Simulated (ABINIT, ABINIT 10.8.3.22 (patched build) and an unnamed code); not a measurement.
## Do two plane-wave codes agree on MgS (Niningerite)?

At matched settings, how closely do two programs agree for MgS (Niningerite)?

Program: ABINIT 10.8.3.22 (patched build) and the unnamed code. Level of theory: LDA and many-body steps on it, plane waves. Results are calculated unless marked as measured.

### 1. The structure

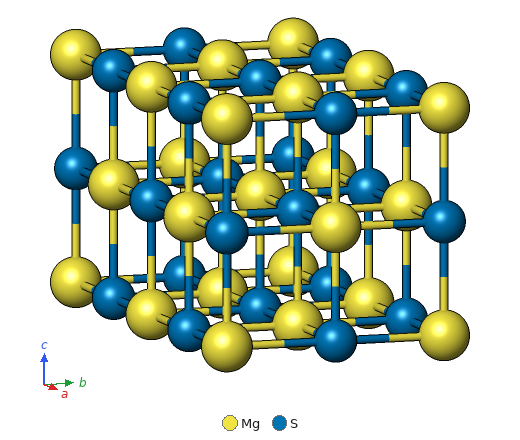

The cell as given, slightly off an axis (magnesium yellow, sulfur blue). 2×1×1 cells are drawn. This picture shows the conventional cell, with its axes. Some periodic images of atoms are drawn too.

The cell and positions come from the Crystallography Open Database and are kept as given unless a step says otherwise.

### 2. Empty states on the mesh, 4×4×4 mesh, 123 bands

This step: ABINIT 10.8.3.22 (patched build); DFT, LDA, plane waves, norm-conserving pseudopotentials.

The sums over transitions need many empty states on a uniform mesh; this step solves for them.

File run.abi:

```
acell 3*1.0 Angstrom
rprim 
  0.000000000000 2.601650000000 2.601650000000
  2.601650000000 0.000000000000 2.601650000000
  2.601650000000 2.601650000000 0.000000000000
ntypat 2
znucl 12 16
natom 2
typat 1 2
xred 
  0.000000000000 0.000000000000 0.000000000000
  0.500000000000 0.500000000000 0.500000000000
pp_dirpath "pseudos"
pseudos "Mg.upf, S.upf"
ecut 38
ngkpt 4 4 4
nshiftk 1
shiftk 0 0 0
kptopt 1
chksymbreak 0
iscf -2
irdden 1
istwfk *1
nband 123
nbdbuf 10
tolwfr 1e-09
nstep 60
prtvol 0
indata_prefix "in"
outdata_prefix "out"
tmpdata_prefix "tmp"
```

On the command line:

```sh
> abinit run.abi > log
```

Numbers of over 12 decimals in the logs are rounded to 6 here.

Log:

```text
.Version 10.8.3.22 of ABINIT. v10.8.2 released Aug 2026.

 Symmetries : space group Fm -3 m (#225); Bravais cF (face-center cubic)
[... echo of the input left out ...]
== DATASET  1 ==================================================================
-   mpi_nproc: 1, omp_nthreads: -1 (-1 if OMP is not activated)

--- !DatasetInfo
iteration_state: {dtset: 1, }
dimensions: {natom: 2, nkpt: 8, mband: 123, nsppol: 1, nspinor: 1, nspden: 1, mpw: 2698, }
cutoff_energies: {ecut:  38.0, pawecutdg:  -1.0, }
[...]
3.81186    3.81186    3.87193    3.87193    3.91340    3.91340    3.91340    3.94268
   4.04430    4.04430    4.04430    4.10648    4.23026    4.23026    4.30720    4.30720
   4.30720    4.37318    4.45227
 prteigrs : prtvol=0 or 1, do not print more k-points.

== END DATASET(S) ==============================================================
================================================================================

 -outvars: echo values of variables after computation  --------
            nband         123
             nkpt           8
          spgroup         225
 [... the other variables as echoed above ...]

 Calculation completed.
```

Wall time 46 s (1 MPI rank of Arm Neoverse V2, shared host); peak memory 0.1 GiB.

This step gave:

```yaml
gap: 2.559 eV
k_of_the_valence_top: 0, 0, 0
k_of_the_conduction_bottom: 0.5, 0.5, 0
least_direct_gap: 3.476 eV
k_points_computed: 8
lowest_point_of_the_top_converged_band_above_the_valence_top: 105.9271 eV
```

On this mesh the gap is 2.559 eV.

The density comes from a self-consistent run that is not shown.

### 3. Screening, 4×4×4 mesh, 50 bands, screening to 141.5 eV

The RPA dielectric matrix is built and inverted for each q.

This step: RPA screening on LDA, plane waves, norm-conserving pseudopotentials.

run.abi: that of step 2 with these lines changed.

```diff
@@ -20,10 +20,11 @@
 chksymbreak 0
-iscf -2
-irdden 1
 istwfk *1
-nband 123
-nbdbuf 10
-tolwfr 1e-09
-nstep 60
-prtvol 0
+occopt 1
+irdwfk 1
+optdriver 3
+nband 50
+ecuteps 5.2
+inclvkb 2
+awtr 1
+symchi 1
 indata_prefix "in"
```

On the command line:

```sh
> abinit run.abi > log
```

Log:

```text
.Version 10.8.3.22 of ABINIT. v10.8.2 released Aug 2026.

 Symmetries : space group Fm -3 m (#225); Bravais cF (face-center cubic)
[... echo of the input left out ...]
== DATASET  1 ==================================================================
-   mpi_nproc: 1, omp_nthreads: -1 (-1 if OMP is not activated)

--- !DatasetInfo
iteration_state: {dtset: 1, }
dimensions: {natom: 2, nkpt: 8, mband: 50, nsppol: 1, nspinor: 1, nspden: 1, mpw: 2698, }
cutoff_energies: {ecut:  38.0, pawecutdg:  -1.0, }
electrons: {nelect:   1.60000000E+01, charge:   0.00000000E+00, occopt:   1.00000000E+00, tsmear:   1.00000000E-02, }

 SCREENING: Calculation of the susceptibility and dielectric matrices

 Based on a program developped by R.W. Godby, V. Olevano, G. Onida, and L. Reining.
 Incorporated in ABINIT by V. Olevano, G.-M. Rignanese, and M. Torrent.
.Using double precision arithmetic ; gwpc =  8

[... cell and pseudopotentials left out ...]
--------------------------------------------------------------------------------

 ==== K-mesh for the wavefunctions ====
 Number of points in the irreducible wedge :     8
[... list of points left out ...]
 Together with 48 symmetry operations and time-reversal symmetry
 yields    64 points in the full Brillouin Zone.

 ==== Q-mesh for the screening function ====
 Number of points in the irreducible wedge :     8
[... list of points left out ...]
 Together with 48 symmetry operations and time-reversal symmetry
 yields    64 points in the full Brillouin Zone.

 setmesh: FFT mesh size selected  =    27x   27x   27
          total number of points  =        19683

 vcoul_init : cutoff-mode = AUXILIARY_FUNCTION
 q-points for optical limit:   1
     1)      0.000010    0.000020    0.000030

- screening: taking advantage of time-reversal symmetry
- Maximum band index for partially occupied states nbvw = 8
- Remaining bands to be divided among processors   nbcw = 42
- Number of bands treated by each node ~42

 Number of electrons calculated from density =   16.0000; Expected =   16.0000
 average of density, n =  0.067320
 r_s =    1.5249
 omega_plasma =   25.0282 [eV]

 calculating chi0 at frequencies [eV] :
  1    0.000000E+00    0.000000E+00
  2    0.000000E+00    2.502816E+01

--------------------------------------------------------------------------------
  q-point number  1        q = ( 0.000000, 0.000000, 0.000000) [r.l.u.]
--------------------------------------------------------------------------------
[... chi0 elements left out ...]
 For q-point:  0.000010 0.000020 0.000030
  dielectric constant =   6.5251
  dielectric constant without local fields =   7.5165

  Average fulfillment of the sum rule on Im[epsilon] for q-point    1 :     48.43  [%]
[... wings left out ...]
  q-point number  2        q = ( 0.250000, 0.000000, 0.000000) [r.l.u.]
--------------------------------------------------------------------------------
[... chi0 elements left out ...]
  Average fulfillment of the sum rule on Im[epsilon] for q-point    2 :     58.71  [%]

 [... 6 further q-points ...]
```

Run time: 15 s. Hardware: 1 MPI rank; peak memory 0.21 GiB.

Numbers from this step:

```
ε∞ with local fields, on this mesh, along the program's q direction : 6.525
the same without local fields                                       : 7.516
plasma frequency                                                    : 25.03 eV
plane waves in the screening matrix                                 : 137
```

Local fields lower ε∞ by 13 %. On a Γ-centred mesh this coarse the value itself is usually too large, while a short band sum pulls it down.

### 4. ABINIT, norm-conserving, Godby-Needs plasmon pole

The self-energy is evaluated for the states that the input lists, and the levels follow from it, in one-shot runs by the linearised quasiparticle equation.

This step: G0W0 on LDA, plane waves, norm-conserving pseudopotentials.

run.abi: that of step 3 with these lines changed.

```diff
@@ -23,8 +23,17 @@
 irdwfk 1
-optdriver 3
+optdriver 4
 nband 50
+gwcalctyp 0
+ecutsigx 38
+symsigma 1
+nkptgw 2
+kptgw 
+  0.0000000000 0.0000000000 0.0000000000
+  0.5000000000 0.5000000000 0.0000000000
+bdgw 
+  6 12
+  7 10
 ecuteps 5.2
-inclvkb 2
-awtr 1
-symchi 1
+irdscr 1
+ppmodel 1
 indata_prefix "in"
```

On the command line:

```sh
> abinit run.abi > log
```

Log:

```text
.Version 10.8.3.22 of ABINIT. v10.8.2 released Aug 2026.

 Symmetries : space group Fm -3 m (#225); Bravais cF (face-center cubic)
[... echo of the input left out ...]
== DATASET  1 ==================================================================
-   mpi_nproc: 1, omp_nthreads: -1 (-1 if OMP is not activated)

--- !DatasetInfo
iteration_state: {dtset: 1, }
dimensions: {natom: 2, nkpt: 8, mband: 50, nsppol: 1, nspinor: 1, nspden: 1, mpw: 2698, }
cutoff_energies: {ecut:  38.0, pawecutdg:  -1.0, }
electrons: {nelect:   1.60000000E+01, charge:   0.00000000E+00, occopt:   1.00000000E+00, tsmear:   1.00000000E-02, }

 SIGMA: Calculation of the GW corrections

 Based on a program developped by R.W. Godby, V. Olevano, G. Onida, and L. Reining.
 Incorporated in ABINIT by V. Olevano, G.-M. Rignanese, and M. Torrent.
.Using double precision arithmetic ; gwpc =  8

[... cell and pseudopotentials left out ...]
--------------------------------------------------------------------------------

 ==== K-mesh for the wavefunctions ====
 Number of points in the irreducible wedge :     8
[... list of points left out ...]
 Together with 48 symmetry operations and time-reversal symmetry
 yields    64 points in the full Brillouin Zone.

 ==== Q-mesh for screening function ====
 Number of points in the irreducible wedge :     8
[... list of points left out ...]
 Together with 48 symmetry operations and time-reversal symmetry
 yields    64 points in the full Brillouin Zone.

 vcoul_init : cutoff-mode = AUXILIARY_FUNCTION
 q-points for optical limit:   1
     1)      0.000010    0.000020    0.000030
 setmesh: FFT mesh size selected  =    40x   40x   40
          total number of points  =        64000

 Number of electrons calculated from density =   16.0000; Expected =   16.0000
 average of density, n =  0.067320
 r_s =    1.5249
 omega_plasma =   25.0282 [eV]

 === KS Band Gaps ===
  >>>> For spin  1
   Minimum direct gap =   3.4763 [eV], located at k-point      :   0.0000  0.0000  0.0000
   Fundamental gap    =   2.5588 [eV], Top of valence bands at :   0.0000  0.0000  0.0000
                                       Bottom of conduction at :   0.5000  0.5000  0.0000
 SIGMA fundamental parameters:
 PLASMON POLE MODEL  1
 number of plane-waves for SigmaX                 2685
 number of plane-waves for SigmaC and W            137
 number of plane-waves for wavefunctions          2685
 number of bands                                    50
 number of independent spin polarizations            1
 number of spinorial components                      1
 number of k-points in IBZ                           8
 number of q-points in IBZ                           8
 number of symmetry operations                      48
 number of k-points in BZ                           64
 number of q-points in BZ                           64
 number of frequencies for dSigma/dE                 9
 frequency step for dSigma/dE [eV]                0.25
 number of omega for Sigma on real axis              0
 max omega for Sigma on real axis  [eV]           0.00
 zcut for avoiding poles [eV]                     0.10

 EPSILON^-1 parameters (SCR file):
 dimension of the eps^-1 matrix on file            137
 dimension of the eps^-1 matrix used               137
 number of plane-waves for wavefunctions          2685
 number of bands                                    50
 number of q-points in IBZ                           8
 number of frequencies                               2
 number of real frequencies                          1
 number of imag frequencies                          1

 matrix elements of self-energy operator (all in [eV])

 Perturbative Calculation

--- !SelfEnergy_ee
iteration_state: {dtset: 1, }
kpoint     : [   0.000,    0.000,    0.000, ]
spin       : 1
KS_gap     :    3.476
QP_gap     :    5.109
Delta_QP_KS:    1.633
data: !SigmaeeData |
     Band     E0 <VxcDFT>   SigX SigC(E0)      Z dSigC/dE  Sig(E)    E-E0       E
        6   4.124 -13.284 -16.382   2.080   0.783  -0.277 -14.081  -0.797   3.327
        7   4.124 -13.284 -16.382   2.080   0.783  -0.277 -14.081  -0.797   3.327
        8   4.124 -13.284 -16.382   2.080   0.783  -0.277 -14.081  -0.797   3.327
        9   7.600 -11.356  -6.443  -3.879   0.809  -0.237 -10.521   0.836   8.436
       10  11.957  -9.766  -4.442  -4.155   0.810  -0.234  -8.818   0.948  12.904
       11  11.957  -9.766  -4.442  -4.155   0.810  -0.234  -8.818   0.948  12.904
       12  11.957  -9.766  -4.442  -4.155   0.810  -0.234  -8.818   0.948  12.904

--- !SelfEnergy_ee
iteration_state: {dtset: 1, }
kpoint     : [   0.500,    0.500,    0.000, ]
spin       : 1
KS_gap     :    4.261
QP_gap     :    6.079
Delta_QP_KS:    1.818
data: !SigmaeeData |
     Band     E0 <VxcDFT>   SigX SigC(E0)      Z dSigC/dE  Sig(E)    E-E0       E
        7   2.422 -12.459 -16.032   2.452   0.778  -0.285 -13.332  -0.872   1.550
        8   2.422 -12.459 -16.032   2.452   0.778  -0.285 -13.332  -0.872   1.550
        9   6.683 -10.852  -6.192  -3.503   0.817  -0.224  -9.906   0.946   7.629
       10   8.392  -8.957  -4.414  -3.654   0.821  -0.217  -8.227   0.730   9.121

== END DATASET(S) ==============================================================
================================================================================

 -outvars: echo values of variables after computation  --------
           etotal      0.0000000000E+00
            nband          50
             nkpt           8
          spgroup         225
 [... the other variables as echoed above ...]

 Calculation completed.
```

Elapsed: 6.5 s, on 1 MPI rank; peak memory 0.22 GiB.

Numbers from this step:

| Item | Value |
| --- | --- |
| G0W0 gap on the points computed | 4.302 eV |
| starting gap on the mesh | 2.559 eV |
| k of the valence top | 0, 0, 0 |
| k of the conduction bottom | 0.5, 0.5, 0 |
| Z at the valence top | 0.783 |
| Z at the conduction bottom | 0.817 |
| least direct G0W0 gap on the computed points | 5.109 eV |

The gap on the mesh goes from 2.56 eV to 4.30 eV, a correction of +1.74 eV.

### 5. Screening, 4×4×4 mesh, 50 bands, screening to 141.5 eV

This step: RPA screening on LDA, plane waves, norm-conserving pseudopotentials.

run.abi: that of step 4 with these lines changed.

```diff
@@ -23,17 +23,14 @@
 irdwfk 1
-optdriver 4
+optdriver 3
 nband 50
-gwcalctyp 0
-ecutsigx 38
-symsigma 1
-nkptgw 2
-kptgw 
-  0.0000000000 0.0000000000 0.0000000000
-  0.5000000000 0.5000000000 0.0000000000
-bdgw 
-  6 12
-  7 10
 ecuteps 5.2
-irdscr 1
-ppmodel 1
+inclvkb 2
+awtr 1
+symchi 1
+gwcalctyp 2
+nfreqre 16
+freqremax 40 eV
+nfreqim 8
+spmeth 1
+nomegasf 120
 indata_prefix "in"
```

On the command line:

```sh
> abinit run.abi > log
```

Log:

```text
.Version 10.8.3.22 of ABINIT. v10.8.2 released Aug 2026.

 Symmetries : space group Fm -3 m (#225); Bravais cF (face-center cubic)
[... echo of the input left out ...]
== DATASET  1 ==================================================================
-   mpi_nproc: 1, omp_nthreads: -1 (-1 if OMP is not activated)

--- !DatasetInfo
iteration_state: {dtset: 1, }
dimensions: {natom: 2, nkpt: 8, mband: 50, nsppol: 1, nspinor: 1, nspden: 1, mpw: 2698, }
cutoff_energies: {ecut:  38.0, pawecutdg:  -1.0, }
electrons: {nelect:   1.60000000E+01, charge:   0.00000000E+00, occopt:   1.00000000E+00, tsmear:   1.00000000E-02, }

 SCREENING: Calculation of the susceptibility and dielectric matrices

 Based on a program developped by R.W. Godby, V. Olevano, G. Onida, and L. Reining.
 Incorporated in ABINIT by V. Olevano, G.-M. Rignanese, and M. Torrent.
.Using double precision arithmetic ; gwpc =  8

[... cell and pseudopotentials left out ...]
--------------------------------------------------------------------------------

 ==== K-mesh for the wavefunctions ====
 Number of points in the irreducible wedge :     8
[... list of points left out ...]
 Together with 48 symmetry operations and time-reversal symmetry
 yields    64 points in the full Brillouin Zone.

 ==== Q-mesh for the screening function ====
 Number of points in the irreducible wedge :     8
[... list of points left out ...]
 Together with 48 symmetry operations and time-reversal symmetry
 yields    64 points in the full Brillouin Zone.

 setmesh: FFT mesh size selected  =    27x   27x   27
          total number of points  =        19683

 vcoul_init : cutoff-mode = AUXILIARY_FUNCTION
 q-points for optical limit:   1
     1)      0.000010    0.000020    0.000030

- screening: taking advantage of time-reversal symmetry
- Maximum band index for partially occupied states nbvw = 8
- Remaining bands to be divided among processors   nbcw = 42
- Number of bands treated by each node ~42

 Number of electrons calculated from density =   16.0000; Expected =   16.0000
 average of density, n =  0.067320
 r_s =    1.5249
 omega_plasma =   25.0282 [eV]

 calculating chi0 at frequencies [eV] :
  1    0.000000E+00    0.000000E+00
  2    2.666667E+00    0.000000E+00
  3    5.333333E+00    0.000000E+00
[...]
23    0.000000E+00    6.374238E+01
 24    0.000000E+00    8.974996E+01

--------------------------------------------------------------------------------
  q-point number  1        q = ( 0.000000, 0.000000, 0.000000) [r.l.u.]
--------------------------------------------------------------------------------
[... chi0 elements left out ...]
  [... further frequencies ...]

 No. of calculated frequencies >  15, stop printing
 For q-point:  0.000010 0.000020 0.000030
  dielectric constant =   6.5985
  dielectric constant without local fields =   7.6060

  Average fulfillment of the sum rule on Im[epsilon] for q-point    1 :     48.43  [%]
[... wings left out ...]
  q-point number  2        q = ( 0.250000, 0.000000, 0.000000) [r.l.u.]
--------------------------------------------------------------------------------
[... chi0 elements left out ...]
  [... further frequencies ...]

 No. of calculated frequencies >  15, stop printing
  Average fulfillment of the sum rule on Im[epsilon] for q-point    2 :     58.71  [%]

 [... 6 further q-points ...]
```

The job ended after 23 s (1 MPI rank; peak memory 0.25 GiB).

Numbers from this step:

* ε∞ with local fields, on this mesh, along the program's q direction: 6.598
* the same without local fields: 7.606
* plasma frequency: 25.03 eV
* plane waves in the screening matrix: 137

[end of part 1 of 2]

[Paths, hosts, dates, memory and timing lines, banners, echoed tables and standing remarks are left out of the program output.]

[Logs are printed without paths, hosts, clocks, repeated set-up lines and the standing remarks that a program may print on its own settings, such as how far it seeks lower states.]

[Runs of the session that timed out or met a known fault of the program may be left out.]

[Hosts, paths, dates, database ids (printed as entryN), source tags and the programs' standing remarks are cut or masked in the printed files.]

[G0W0 gaps are taken among the corrected bands and points alone; a level outside them can change the order at an edge.]

[Where the unnamed code stands beside ABINIT at settings called matched, ABINIT's density can come from a denser mesh and the files from another edition; pairs whose starting gaps differed by over 0.03 eV were left out, so agreement reads better than it is.]
